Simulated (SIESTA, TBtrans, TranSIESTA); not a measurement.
# point contact of two Ir(111) tips, apexes (Ir and Ir) 2.74 Å apart as built, 3 x 3 cell (relaxed at zero bias, lead layers held): electron transport, part 3 of 4

The experiment to be met: low-temperature conductance histograms of Rh, Pd, Ir and Pt show a single peak, centred between 1.5 and 2.5 G0, taken as a one-atom contact (Quantum properties of atomic-sized conductors (review, 2002), arXiv cond-mat/0208239). Aim: how much does the transmission of point contact of two Ir(111) tips, apexes (Ir and Ir) 2.74 Å apart as built, 3 x 3 cell (relaxed at zero bias, lead layers held) hang on the level of theory, and what does each level cost? The current runs along the third cell vector; the first and last atoms are layers of the leads.

SIESTA 5.4.2, TBtrans 5.4.2 and TranSIESTA 5.4.2; PBE, numerical atomic orbitals (SZP), PseudoDojo norm-conserving files converted to PSML; other levels are named step by step (the session's first sound run).

So far, conductance (G₀): step 5 (transmission at zero bias, case PBE, SZP, periodic) 0.871; step 7 (case basis SZ) 0.112. Also open channels of the lead: step 5 13.6.

**8. Self-consistent junction, 0 V, case basis DZP**

This step: PBE, numerical atomic orbitals (DZP), PseudoDojo norm-conserving files converted to PSML; periodic run of the junction (SIESTA 5.4.2).

Changed here: basis DZP. A smaller basis is cheaper as a rule and a larger one more complete; the conductance shows what that is worth. The electrode was run again at this level first.

The input, DEV.fdf:

```
SystemLabel DEV
NumberOfAtoms 71
NumberOfSpecies 1
%block ChemicalSpeciesLabel
  1 77 Ir
%endblock ChemicalSpeciesLabel
LatticeConstant 1.0 Ang
%block LatticeVectors
  8.209510 0.000000 0.000000
  4.104755 7.109644 0.000000
  0.000000 0.000000 24.860021
%endblock LatticeVectors
AtomicCoordinatesFormat Ang
%block AtomicCoordinatesAndAtomicSpecies
  0.000000 0.000000 1.117173 1
  1.368252 2.369881 1.117173 1
  2.736503 4.739763 1.117173 1
  2.736503 0.000000 1.117173 1
  4.104755 2.369881 1.117173 1
  5.473006 4.739763 1.117173 1
  5.473006 0.000000 1.117173 1
  6.841258 2.369881 1.117173 1
  8.209510 4.739763 1.117173 1
  1.368252 0.789960 3.351518 1
  2.736503 3.159842 3.351518 1
  4.104755 5.529723 3.351518 1
  4.104755 0.789960 3.351518 1
  5.473006 3.159842 3.351518 1
  6.841258 5.529723 3.351518 1
  6.841258 0.789960 3.351518 1
  8.209510 3.159842 3.351518 1
  9.577761 5.529723 3.351518 1
  2.736503 1.579921 5.585864 1
  4.104755 3.949802 5.585864 1
  5.473006 6.319684 5.585864 1
  5.473006 1.579921 5.585864 1
  6.841258 3.949802 5.585864 1
  8.209510 6.319684 5.585864 1
  8.209510 1.579921 5.585864 1
  9.577761 3.949802 5.585864 1
  10.946013 6.319684 5.585864 1
  5.472843 4.622969 7.621253 1
  4.205493 2.428043 7.621457 1
  6.740030 2.428137 7.621253 1
  5.473010 3.159844 9.598923 1
  5.473390 3.160063 13.030126 1
  5.473066 4.622702 15.010806 1
  4.205518 2.428057 15.010946 1
  6.739910 2.428464 15.010806 1
  2.736503 1.579921 17.039811 1
  4.104755 3.949802 17.039811 1
  5.473006 6.319684 17.039811 1
  5.473006 1.579921 17.039811 1
  6.841258 3.949802 17.039811 1
  8.209510 6.319684 17.039811 1
  8.209510 1.579921 17.039811 1
  9.577761 3.949802 17.039811 1
  10.946013 6.319684 17.039811 1
  0.000000 0.000000 19.274157 1
  1.368252 2.369881 19.274157 1
  2.736503 4.739763 19.274157 1
  2.736503 0.000000 19.274157 1
  4.104755 2.369881 19.274157 1
  5.473006 4.739763 19.274157 1
  5.473006 0.000000 19.274157 1
  6.841258 2.369881 19.274157 1
  8.209510 4.739763 19.274157 1
  1.368252 0.789960 21.508503 1
  2.736503 3.159842 21.508503 1
  4.104755 5.529723 21.508503 1
  4.104755 0.789960 21.508503 1
  5.473006 3.159842 21.508503 1
  6.841258 5.529723 21.508503 1
  6.841258 0.789960 21.508503 1
  8.209510 3.159842 21.508503 1
  9.577761 5.529723 21.508503 1
  2.736503 1.579921 23.742848 1
  4.104755 3.949802 23.742848 1
  5.473006 6.319684 23.742848 1
  5.473006 1.579921 23.742848 1
  6.841258 3.949802 23.742848 1
  8.209510 6.319684 23.742848 1
  8.209510 1.579921 23.742848 1
  9.577761 3.949802 23.742848 1
  10.946013 6.319684 23.742848 1
%endblock AtomicCoordinatesAndAtomicSpecies
XC.Functional GGA
XC.Authors PBE
PAO.BasisSize DZP
PAO.EnergyShift 0.01 Ry
PAO.SplitNorm 0.15
Mesh.Cutoff 300 Ry
ElectronicTemperature 300 K
Spin non-polarized
MaxSCFIterations 200
SCF.MustConverge true
SCF.DM.Tolerance 0.0001
SCF.H.Tolerance 0.001 eV
SCF.Mixer.Method Pulay
SCF.Mixer.Weight 0.05
SCF.Mixer.History 10
WriteMullikenPop 1
%block kgrid.MonkhorstPack
  4 0 0 0.0
  0 4 0 0.0
  0 0 2 0.0
%endblock kgrid.MonkhorstPack
%block TS.Elecs
  Left
  Right
%endblock TS.Elecs
%block TS.Elec.Left
  HS ELEC.TSHS
  chemical-potential Left
  semi-inf-direction -A3
  electrode-position 1
  bulk false
  Eta 0.0001 eV
  Out-of-core true
  tbt.Out-of-core false
%endblock TS.Elec.Left
%block TS.Elec.Right
  HS ELEC.TSHS
  chemical-potential Right
  semi-inf-direction +A3
  electrode-position end -1
  bulk false
  Eta 0.0001 eV
  Out-of-core true
  tbt.Out-of-core false
%endblock TS.Elec.Right
%block TS.ChemPots
  Left
  Right
%endblock TS.ChemPots
%block TS.ChemPot.Left
  mu V/2
  contour.eq
    begin
      C-Left
      T-Left
    end
%endblock TS.ChemPot.Left
%block TS.Contour.C-Left
  part circle
  from -120.0 eV + V/2 to -10 kT + V/2
  points 40
  method g-legendre
%endblock TS.Contour.C-Left
%block TS.Contour.T-Left
  part tail
  from prev to inf
  points 10
  method g-fermi
%endblock TS.Contour.T-Left
%block TS.ChemPot.Right
  mu -V/2
  contour.eq
    begin
      C-Right
      T-Right
    end
%endblock TS.ChemPot.Right
%block TS.Contour.C-Right
  part circle
  from -120.0 eV - V/2 to -10 kT - V/2
  points 40
  method g-legendre
%endblock TS.Contour.C-Right
%block TS.Contour.T-Right
  part tail
  from prev to inf
  points 10
  method g-fermi
%endblock TS.Contour.T-Right
TS.Elecs.Neglect.Principal true
TS.Contours.Eq.Pole 2.5 eV
%block TS.Contours.nEq
  neq
%endblock TS.Contours.nEq
%block TS.Contour.nEq.neq
  part line
  from -|V|/2 - 5 kT to |V|/2 + 5 kT
  delta 0.02 eV
  method mid-rule
%endblock TS.Contour.nEq.neq
SaveElectrostaticPotential true
DM.UseSaveDM true
SolutionMethod diagon
TS.HS.Save true
```

The run is started by

```bash
$ OMP_NUM_THREADS=1 mpirun -n 8 siesta DEV.fdf > dzp.scf0.out
```

Output:

```text
[...]
initatomlists: Number of atoms, orbitals, and projectors:     71  1349  2272
siesta: k-grid: Number of k-points = 23
Attempting to read DM from file... Failed...
InitMesh: MESH = 80 x 80 x 270 = 1728000
[...]
iscf     Eharris(eV)        E_KS(eV)     FreeEng(eV)     dDmax    Ef(eV) dHmax(eV)
[...]
scf:   27  -222364.596661  -222364.596651  -222364.743021  0.000105 -2.193881  0.002447
   scf:   28  -222364.596663  -222364.596657  -222364.743023  0.000042 -2.193977  0.002159
   scf:   29  -222364.596671  -222364.596664  -222364.743024  0.000056 -2.194048  0.002371
   scf:   30  -222364.596680  -222364.596672  -222364.743025  0.000095 -2.194258  0.000981
[...]
SCF Convergence by DM+H criterion
max |DM_out - DM_in|         :     0.0000950804
max |H_out - H_in|      (eV) :     0.0009805494
SCF cycle converged after 30 iterations
siesta:         Total = -222364.596672
siesta:         Fermi =      -2.194258
dhscf: Vacuum level (max, mean) =    2.090873    1.779545 eV
Job completed
```

Wall time 37 min (8 MPI ranks of Arm Neoverse N1, shared host); peak memory 2.4 GiB.

The largest force on an atom between the electrode layers is 3.5 eV/Å.

**9. T(E) at 0 V, case basis DZP**

This step: PBE, numerical atomic orbitals (DZP), PseudoDojo norm-conserving files converted to PSML; Hamiltonian of the periodic cell between leads' self-energies (TBtrans 5.4.2).

The input, TBT.fdf:

```
TS.Voltage 0 eV
TBT.HS DEV.TSHS
%block TBT.k
  4 0 0 0.0
  0 4 0 0.0
  0 0 1 0.0
%endblock TBT.k
%block TBT.Contour.line
  from -1.02 eV to 1.02 eV
  delta 0.04 eV
  method mid-rule
%endblock TBT.Contour.line
TBT.T.Bulk true
TBT.DOS.Gf true
TBT.T.Eig 5
TBT.Elecs.Eta 0.0001 eV
%include DEV.fdf
```

The run is started by

```bash
$ OMP_NUM_THREADS=1 mpirun -n 8 tbtrans TBT.fdf > dzp.tbt0.out
```

Output:

```text
[set-up: chosen lines alone; mixer, timer, moment and ruler lines and repeats of a warning are left out throughout]
                           *  WELCOME TO TBtrans  *
reinit: Reading from file TBT.fdf
reinit: System Label: DEV
tbt: Number of transport k-points = 10
tbt: Electronic temperature (reference)             =  300.0000 K
tbt: No applied bias
tbt:           >> Electrodes <<
tbt: >> Left
tbt:   Chemical shift                               =    0.000000 eV
tbt:   Electronic temperature                       =  300.000000 K
[...]
tbt:   Electronic temperature                       =  300.000000 K
tbt:   Electrode self-energy imaginary Eta          =  0.1000E-03 eV
ts:              >> TBtrans contour <<
 Left principal cell is perfect!
 Right principal cell is perfect!
Region (17): [A]-device
  [ 28 -- 44 ]
  [ 1 -- 27 ]
  [ 28 -- 32 ]
  [ 45 -- 71 ]
  [ 32 -- 44 ]
Region (2): [TRI] device region
tbt: [memory] sum of electrode and sparse: 77.334 MB
tbt: Estimated file size of DEV.TBT.nc: 2.653 MB
[...]
Currents (ensure entire Fermi function window):
Left -> Right, V [V] / I [A]:  0.00000     V /  0.00000     A
Left -> Right, V [V] / P [W]:  0.00000     V /  0.00000     W
```

It took 25 min on 8 MPI ranks; peak memory 1.6 GiB.

One spin. Transmission against energy, zero at the Fermi level:

```
energy (eV)  transmission
     -1.000         0.367
     -0.880         0.313
     -0.760         0.561
     -0.640         0.495
     -0.520         0.711
     -0.400         0.826
     -0.280         0.852
     -0.160         0.804
     -0.040         0.882
      0.000         0.840
      0.040         0.800
      0.160         0.989
      0.280          1.13
      0.400          1.57
      0.520          2.26
      0.640          2.30
      0.760          1.68
      0.880          1.16
      1.000          1.11
```

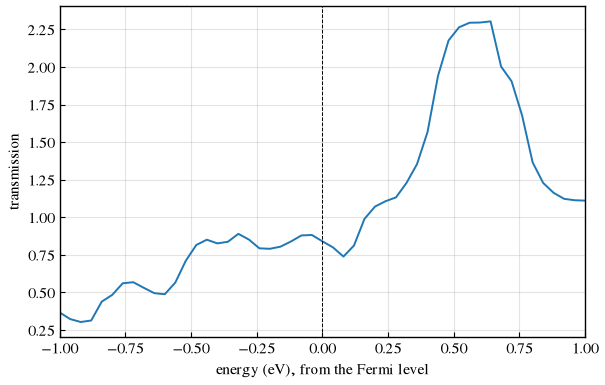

Transmission, plotted against energy.

The conductance is 0.836 G0, 4.1 % under that of the case PBE, SZP, periodic. The largest eigenchannels at the Fermi level pass 0.81, 0.021 and 0.010 (means over the transverse mesh).

**10. The junction at zero bias, case functional LDA**

This step: LDA, numerical atomic orbitals (SZP), PseudoDojo norm-conserving files converted to PSML; periodic run of the junction (SIESTA 5.4.2).

Changed here: functional LDA. The functional moves the levels of the channel against the Fermi level. The electrode was run again at this level first.

DEV.fdf, as its differences from that of step 8:

```diff
@@ -86,5 +86,5 @@
 %endblock AtomicCoordinatesAndAtomicSpecies
-XC.Functional GGA
-XC.Authors PBE
-PAO.BasisSize DZP
+XC.Functional LDA
+XC.Authors PW92
+PAO.BasisSize SZP
 PAO.EnergyShift 0.01 Ry
```

The run is started by

```bash
$ OMP_NUM_THREADS=1 mpirun -n 8 siesta DEV.fdf > lda.scf0.out
```

Output:

```text
[...]
initatomlists: Number of atoms, orbitals, and projectors:     71   923  2272
siesta: k-grid: Number of k-points = 23
Attempting to read DM from file... Failed...
InitMesh: MESH = 80 x 80 x 270 = 1728000
[...]
iscf     Eharris(eV)        E_KS(eV)     FreeEng(eV)     dDmax    Ef(eV) dHmax(eV)
[...]
scf:   28  -221914.968223  -221914.968221  -221915.109102  0.000026 -1.562798  0.002206
   scf:   29  -221914.968220  -221914.968220  -221915.109102  0.000014 -1.562833  0.001904
   scf:   30  -221914.968218  -221914.968219  -221915.109103  0.000029 -1.562893  0.001314
   scf:   31  -221914.968216  -221914.968218  -221915.109103  0.000033 -1.562931  0.000805
[...]
SCF Convergence by DM+H criterion
max |DM_out - DM_in|         :     0.0000329874
max |H_out - H_in|      (eV) :     0.0008046074
SCF cycle converged after 31 iterations
siesta:         Total = -221914.968218
siesta:         Fermi =      -1.562931
dhscf: Vacuum level (max, mean) =    1.975639    1.391351 eV
Job completed
```

Run time: 15 min. Hardware: 8 MPI ranks; peak memory 1.9 GiB.

The largest force on an atom between the electrode layers is 2.5 eV/Å.

**11. Transmission at zero bias, case functional LDA**

This step: LDA, numerical atomic orbitals (SZP), PseudoDojo norm-conserving files converted to PSML; Hamiltonian of the periodic cell between leads' self-energies (TBtrans 5.4.2).

TBT.fdf is that of step 9.

The run is started by

```bash
$ OMP_NUM_THREADS=1 mpirun -n 8 tbtrans TBT.fdf > lda.tbt0.out
```

Output:

```text
[set-up: chosen lines alone; mixer, timer, moment and ruler lines and repeats of a warning are left out throughout]
                           *  WELCOME TO TBtrans  *
reinit: Reading from file TBT.fdf
reinit: System Label: DEV
tbt: Number of transport k-points = 10
tbt: Electronic temperature (reference)             =  300.0000 K
tbt: No applied bias
tbt:           >> Electrodes <<
tbt: >> Left
tbt:   Chemical shift                               =    0.000000 eV
tbt:   Electronic temperature                       =  300.000000 K
[...]
tbt:   Electronic temperature                       =  300.000000 K
tbt:   Electrode self-energy imaginary Eta          =  0.1000E-03 eV
ts:              >> TBtrans contour <<
 Left principal cell is perfect!
 Right principal cell is perfect!
Region (17): [A]-device
  [ 28 -- 44 ]
  [ 1 -- 27 ]
  [ 28 -- 31 ]
  [ 45 -- 71 ]
  [ 32 -- 44 ]
Region (2): [TRI] device region
tbt: [memory] sum of electrode and sparse: 36.500 MB
tbt: Estimated file size of DEV.TBT.nc: 1.822 MB
[...]
Currents (ensure entire Fermi function window):
Left -> Right, V [V] / I [A]:  0.00000     V /  0.00000     A
Left -> Right, V [V] / P [W]:  0.00000     V /  0.00000     W
```

Elapsed: 8.2 min, on 8 MPI ranks; peak memory 0.87 GiB.

One spin. Table of transmission by energy, zero at the Fermi level:

```
energy (eV)  transmission
     -1.000         0.402
     -0.800         0.498
     -0.600         0.546
     -0.400         0.922
     -0.200         0.903
      0.000         0.840
      0.200          1.17
      0.400          1.47
      0.600          2.42
      0.640          2.42
      0.800          1.62
      1.000          1.10
```

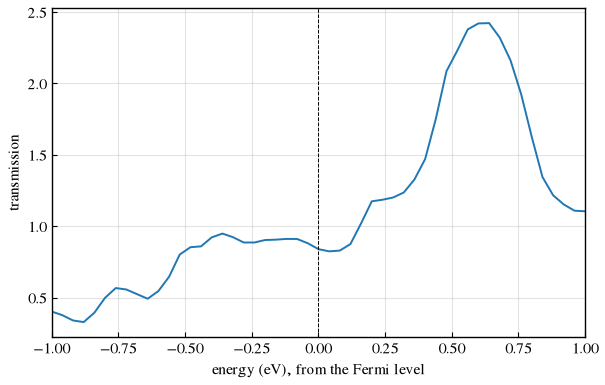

Transmission against energy.

The conductance is 0.853 G0, 2.1 % under that of the case PBE, SZP, periodic. The largest eigenchannels at the Fermi level pass 0.77, 0.045 and 0.021 (means over the transverse mesh).

**12. Transmission at zero bias, case transverse k mesh 1×1**

This step: PBE, numerical atomic orbitals (SZP), PseudoDojo norm-conserving files converted to PSML; Hamiltonian of the periodic cell between leads' self-energies (TBtrans 5.4.2).

Changed here: transverse k mesh 1×1. Tunnelling and scattering vary across the zone, so the transverse mesh is tested.

TBT.fdf, as its differences from that of step 11:

```diff
@@ -3,4 +3,4 @@
 %block TBT.k
-  4 0 0 0.0
-  0 4 0 0.0
+  1 0 0 0.0
+  0 1 0 0.0
   0 0 1 0.0
```

The run is started by

```bash
$ OMP_NUM_THREADS=1 mpirun -n 8 tbtrans TBT.fdf > gamma.tbt0.out
```

Output:

```text
[set-up: chosen lines alone; mixer, timer, moment and ruler lines and repeats of a warning are left out throughout]
                           *  WELCOME TO TBtrans  *
reinit: Reading from file TBT.fdf
reinit: System Label: DEV
tbt: Number of transport k-points = 1
tbt: Electronic temperature (reference)             =  300.0000 K
tbt: No applied bias
tbt:           >> Electrodes <<
tbt: >> Left
tbt:   Chemical shift                               =    0.000000 eV
tbt:   Electronic temperature                       =  300.000000 K
[...]
tbt:   Electronic temperature                       =  300.000000 K
tbt:   Electrode self-energy imaginary Eta          =  0.1000E-03 eV
ts:              >> TBtrans contour <<
 Left principal cell is perfect!
 Right principal cell is perfect!
Region (17): [A]-device
  [ 28 -- 44 ]
  [ 1 -- 27 ]
  [ 28 -- 32 ]
  [ 45 -- 71 ]
  [ 32 -- 44 ]
Region (2): [TRI] device region
tbt: [memory] sum of electrode and sparse: 36.599 MB
tbt: Estimated file size of DEV.TBT.nc: 195.875 kB
[...]
Currents (ensure entire Fermi function window):
Left -> Right, V [V] / I [A]:  0.00000     V /  0.00000     A
Left -> Right, V [V] / P [W]:  0.00000     V /  0.00000     W
```

Run time: 50 s. Hardware: 8 MPI ranks; peak memory 0.88 GiB.

One spin. Table of transmission by energy, zero at the Fermi level:

```
energy (eV)  transmission
     -1.000        0.0293
     -0.840        0.0860
     -0.680       0.00977
     -0.520          1.11
     -0.440          1.19
     -0.400          1.17
     -0.240         0.951
     -0.080         0.978
      0.000          1.01
      0.080          1.31
      0.240          1.57
      0.400          1.32
      0.520          2.15
      0.600          2.88
      0.680          1.90
      0.720          2.94
      0.840          1.57
      1.000          1.31
```

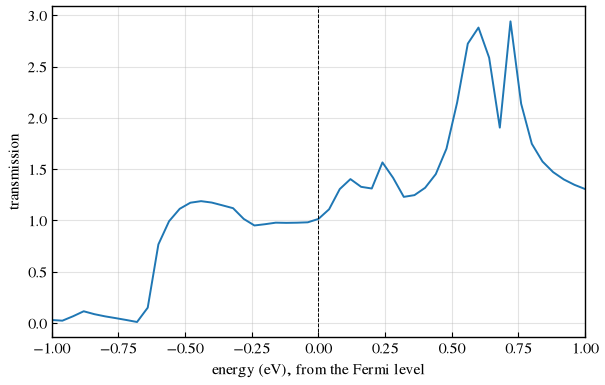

Transmission against energy.

The conductance is 1.05 G0, 21 % over that of the case PBE, SZP, periodic. The largest eigenchannels at the Fermi level pass 0.98, 0.017 and 0.017.

**13. Self-consistent junction, 0 V**

This step: PBE, numerical atomic orbitals (SZP), PseudoDojo norm-conserving files converted to PSML; open system by non-equilibrium Green functions (TranSIESTA 5.4.2).

Changed here: open boundaries. A periodic run needs no contour and no self-energies in its cycle; at zero bias it agrees with the open one where the leads screen well.

DEV.fdf, as its differences from that of step 10:

```diff
@@ -86,4 +86,4 @@
 %endblock AtomicCoordinatesAndAtomicSpecies
-XC.Functional LDA
-XC.Authors PW92
+XC.Functional GGA
+XC.Authors PBE
 PAO.BasisSize SZP
@@ -96,4 +96,6 @@
 SCF.MustConverge true
-SCF.DM.Tolerance 0.0001
-SCF.H.Tolerance 0.001 eV
+SCF.DM.Tolerance 0.002
+SCF.H.Tolerance 0.03 eV
+TS.SCF.DM.Tolerance 0.0001
+TS.SCF.H.Tolerance 2.205e-04 Ry
 SCF.Mixer.Method Pulay
@@ -188,3 +190,5 @@
 DM.UseSaveDM true
-SolutionMethod diagon
-TS.HS.Save true
+SolutionMethod transiesta
+TS.Voltage 0 eV
+TS.SCF.dQ.Converge false
+TS.Contours.nEq.Eta 0.005 eV
```

The run is started by

```bash
$ OMP_NUM_THREADS=1 mpirun -n 8 siesta DEV.fdf > open.scf0.out
```

Output:

```text
[...]
initatomlists: Number of atoms, orbitals, and projectors:     71   923  2272
siesta: k-grid: Number of k-points = 23
ts: Voltage                                         =    0.0000 Volts
Attempting to read DM, EDM from TSDE file... Failed...
Attempting to read DM from file... Failed...
InitMesh: MESH = 80 x 80 x 270 = 1728000
[...]
iscf     Eharris(eV)        E_KS(eV)     FreeEng(eV)     dDmax    Ef(eV) dHmax(eV)
[...]
ts-scf:   11  -222349.357402  -222346.423499  -222346.423499  0.010711 -2.098651  0.578886
ts-q:   280.397   452.787     2.829   451.314     6.483 -0.667E+01
ts-scf:   12  -222352.927853  -222350.044816  -222350.044816  0.019536 -2.098651  0.516486
ts-q:   280.213   452.647     2.834   451.183     6.491 -0.712E+01
ts-scf:   13  -222347.708259  -222348.755912  -222348.755912  0.007362 -2.098651  0.579616
ts-q:   279.574   452.212     2.851   450.802     6.519 -0.853E+01
ts-scf:   14  -222341.096494  -222344.595795  -222344.595795  0.021305 -2.098651  0.160661
[...]
Total charge                  [Q]  :   1195.87491
Excess charge                [dQ]  : -1.11251E+01
siesta:         Total = -222262.530247
siesta:         Fermi =      -2.098651
dhscf: Vacuum level (max, mean) =    7.072139    6.169279 eV
Job completed
```

The job ended after 25 min (8 MPI ranks; peak memory 2.3 GiB).

The run finished with changed settings (negf = true); it serves as a test.

The cycle met its tolerances with 11 electrons missing, so this case is not a sound solution and its transmission is not used. The charge balance is the check that shows it.

[end of part 3 of 4]

[Logs are printed without paths, hosts, clocks, repeated set-up lines and the standing remarks that a program may print on its own settings, such as how far it seeks lower states.]

[Hosts, paths, dates, database ids (printed as entryN), source tags and the programs' standing remarks are cut or masked in the printed files.]

[The hand estimate by Mott's formula is printed only where it lies within 25 % of the full integral.]
